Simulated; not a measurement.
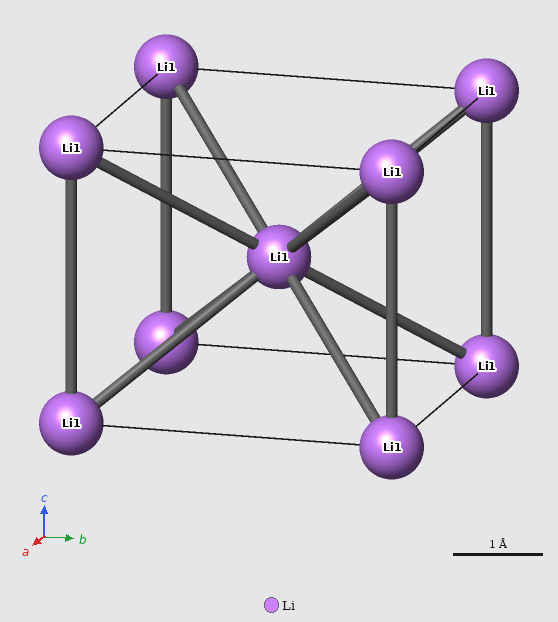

**Figure 1.** The input geometry (ball-and-stick view of the cell 2 times as large as that of the calculation, set on its symmetry axes, seen slightly off an axis; atoms are numbered from 1 in the order of the input). An atom can appear more than once, as a periodic image.

## Li: single-point calculation

System: Li (1 atom in the cell).
Method: DFT PBE, scalar-relativistic, plane waves, PAW, no spin polarisation.

The structure derives from an entry of the Crystallography Open Database. It belongs to a series of runs on one base structure; here: strain +0.080 along x and y, -0.080 along z, atoms carried along. Figures and captions count atoms from 1; the log counts them from 0 in places.

Input
```yaml
crystal:
  lattice:
    - [-1.89, 1.89, 1.61]
    - [1.89, -1.89, 1.61]
    - [1.89, 1.89, -1.61]
  atoms:
    - { symbol: Li, position: [0.0, 0.0, 0.0] }
basis:
  ecutwfc: 420
kpoints:
  mp_grid: { grid: [20, 20, 20] }
hamiltonian:
  xc: pbe
scf:
  occupations: { method: gaussian, width: 0.15 }
output:
  forces: true
  stress: true
  eigenvalues: true
```

Hardware: 1 thread of Oxide Virtual Turin-like (Zen 5), 32 GiB of memory available, shared host.

Run as:
```bash
dft run input.yaml --threads 1 --pin off --max-ram 2560MiB --backend cpu --events-out ev --progress --plain --runs-dir out
```

What the program printed
```
Engine: dft, x86_64-unknown-linux-gnu
Pseudopotentials: kind: paw
Pseudopotential: Li, paw, valence charge 3, recommended cutoff 420 eV (normal), Li.paw
Functional definition: PBE
  parameter kappa = 0.804
  parameter beta = 0.06672455060314922
  exchange = pbe_x(kappa = kappa, mu = beta*pi^2/3)
  correlation = pbe_c(beta = beta)
Crystal: 1 atoms, lattice volume = 23.004 Å³
Basis set: ecut = 420 eV, 457 PW (Γ), exchange–correlation on 48×48×48 points (8 copies of the dense FFT grid, shifted against one another)
Bands: 6, of which v1, the nominal top of the filled ones, is band 2 counted from 1 (1 counted from 0)
Symmetry: 16 space group operations
Space group: I4/mmm (ITA 139), of the structure as read, at distance tolerance 2.8e-5 Å
k-points: 641 of 8000
Non-local potential: Li, projectors of the file, l = 0: 3, l = 1: 2, l = 2: 1
PAW form: soft (Blöchl's): semilocal exchange-correlation on the pseudo side does not see the compensation charge
PAW one-centre angular grid: Li, 110 points (default); XC on 64 Gauss nodes
Initial density: superposition of atomic densities (neutral atoms: chi_scale 0, normalization atom), corrected by the library's trained network
Initial wavefunctions: pseudopotential atomic-orbital guess
Functional: x = pbe(κ = 0.804, μ = 0.2195149727645171), c = pbe(β = 0.06672455060314922)
SCF iter   1: F=—  HF=-204.671331 eV  |F-HF|=—  |Δ(HF+E_count)|=         —  Δρ=3.22e-4  dr2=2.58e-5  ethr=1.77e-3  ⟨swp⟩=4.3  Hψ=29691  notcnv=0
preconditioner: auto → none  [metal: Δε(μ)=0.014 eV  Ē_g=9.782 eV  σ=0.150 eV  W_gap=0.05  n_scr=0 (ndim 8)  ℏωp=7.7 eV  f_vac=0.000  D(μ)=0.46/eV (n_scr^D=0)]
SCF iter   2: F=—  HF=-204.671338 eV  |F-HF|=—  |Δ(HF+E_count)|=   7.11e-6  Δρ=1.69e-4  dr2=7.25e-6  ethr=8.59e-7  ⟨swp⟩=1.4  Hψ=9257  notcnv=0
iter 3 did not close the SCF: its close was put off for the readings that it lacked (scf_convergence_deferred on its scf_iter line)
SCF iter   3: F=-204.671344 eV  HF=-204.671344 eV  |F-HF|=8.38e-9  |Δ(HF+E_count)|=   6.04e-6  Δρ=6.54e-6  dr2=6.67e-9  ethr=2.42e-7  ⟨swp⟩=1.5  Hψ=3980  notcnv=0
iter 4 did not close the SCF: its close was put off for the readings that it lacked (scf_convergence_deferred on its scf_iter line)
SCF iter   4: F=-204.671344 eV  HF=-204.671344 eV  |F-HF|=1.18e-9  |Δ(HF+E_count)|=   5.33e-9  Δρ=2.82e-6  dr2=1.28e-9  ethr=2.22e-10  ⟨swp⟩=2.0  Hψ=4591  notcnv=0
iter 5 did not close the SCF: its close was put off for the readings that it lacked (scf_convergence_deferred on its scf_iter line)
SCF iter   5: F=-204.671344 eV  HF=-204.671344 eV  |F-HF|=7.08e-12  |Δ(HF+E_count)|=  9.05e-10  Δρ=2.14e-7  dr2=3.53e-12  ethr=4.26e-11  ⟨swp⟩=2.5  Hψ=4623  notcnv=0
SCF iter   6: F=-204.671344 eV  HF=-204.671344 eV  |F-HF|=8.53e-14  |Δ(HF+E_count)|=  7.84e-12  Δρ=4.99e-9  dr2=3.90e-15  ethr=1.00e-12  ⟨swp⟩=1.6  Hψ=11400  notcnv=0
SCF 1 converged in 6 iterations: F = -204.671344 eV  dr2 = 3.90e-15
  greatest PAW one-centre occupation: 1.000 electrons in one spin orbital (limit 2), on the Li atom at site 0 (counted from 0), in its partial waves of l = 0
```

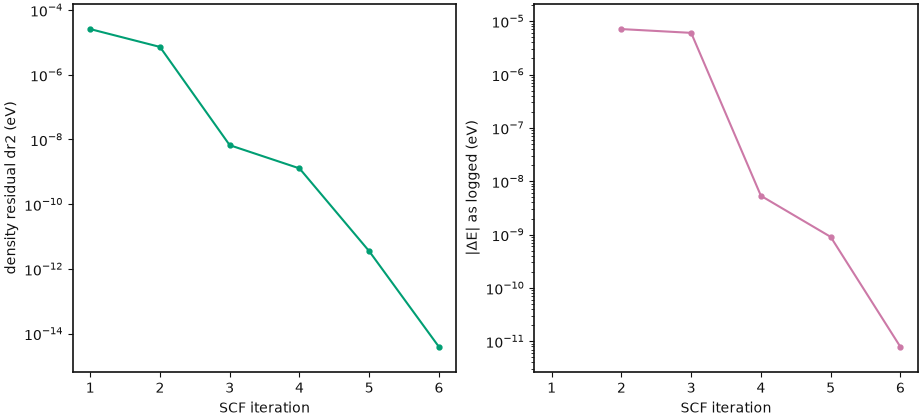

**Figure 2.** Convergence of the self-consistent field: density residual dr2 and size of the energy change against the SCF iteration. The residual falls at every step.

```
SCF converged after 6 iterations
Free energy (F): -204.671344 eV
Harris-Foulkes:  -204.671344 eV  (|F-HF|=8.53e-14)
Internal energy: -204.666185 eV  (E = F + TS)
E sigma→0 (E₀):  -204.668765 eV
Entropy (-TS):   -0.005158 eV (-5.158 meV/atom)
Fermi energy:    0.636836 eV
--- Per-component energies (eV) ---
  E_band       = -92.881254
  E_kinetic    = 20.790663
  E_local      = -136.052337  (includes V_loc(G=0)·N_el)
  E_nonlocal   = -33.296806
  E_hartree    = 40.507259
  E_xc         = -9.870296
  E_vxc        = -12.699023  (∫ρ·V_xc dr)
  E_paw        = -20.995886  (= ΣΔE_a)
  E_vpaw       = -12.638293  (= ΣTr[D̂ρ^β])
  E_aug_tail   = 0.000023  (compensation charges beyond the density's cutoff)
  E_ewald      = -65.748806
  E_smearing   = -0.005158  (= −TS)
  E_closure    = -0.000000  (closes the sum)
  Σ components = -204.671344   (vs F -204.671344, Δ=0.00e0)
--- Forces (eV/Å), atoms counted from 1 ---
  atom   1  Li     0.00000000    -0.00000000    -0.00000000
  max |Σ_I F_I| component: 2.47e-32 eV/Å
--- Stress (GPa, compression-positive) ---
       -1.722951      -0.000000      -0.000000
       -0.000000      -1.722951       0.000000
       -0.000000       0.000000      -0.860747
  P = ⅓ Tr σ = -1.4355 GPa (-14.355 kbar)
--- Band table (eV; the first three rows and the last of 641) ---
  k-point 0: bands = ["-46.1085", "-2.7616", "13.2402", "13.2402", "14.7751", "16.2541"]
  k-point 1: bands = ["-46.1082", "-2.7210", "12.6625", "13.2597", "14.6255", "16.6760"]
  k-point 2: bands = ["-46.1075", "-2.5991", "11.4574", "13.3135", "14.2477", "17.2292"]
  k-point 640: bands = ["-46.0899", "4.7045", "4.7045", "6.9231", "8.1364", "8.3244"]
```

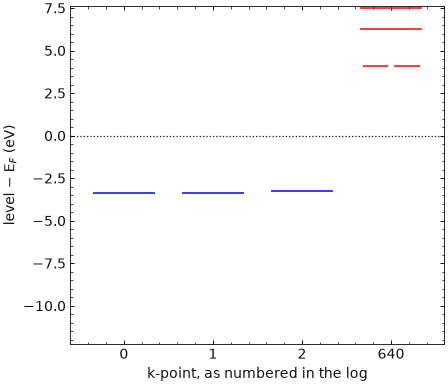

**Figure 3.** Kohn–Sham levels near the Fermi level (dotted) at the few k-points that the log prints; levels within 0.02 eV of each other stand side by side. The system is metallic on the full mesh.

Summary

```tsv
quantity	value
outcome	converged
space group (tolerance 0.01 Å)	I4/mmm (139)
electrons treated	3
free energy	−204.6713 eV
Fermi energy	0.637 eV
gap on the k-point mesh	none (metallic)
pressure	−1.44 GPa
largest force (length of the vector)	under 0.001 eV/Å
wall time	6 s
peak memory	0.42 GiB
```
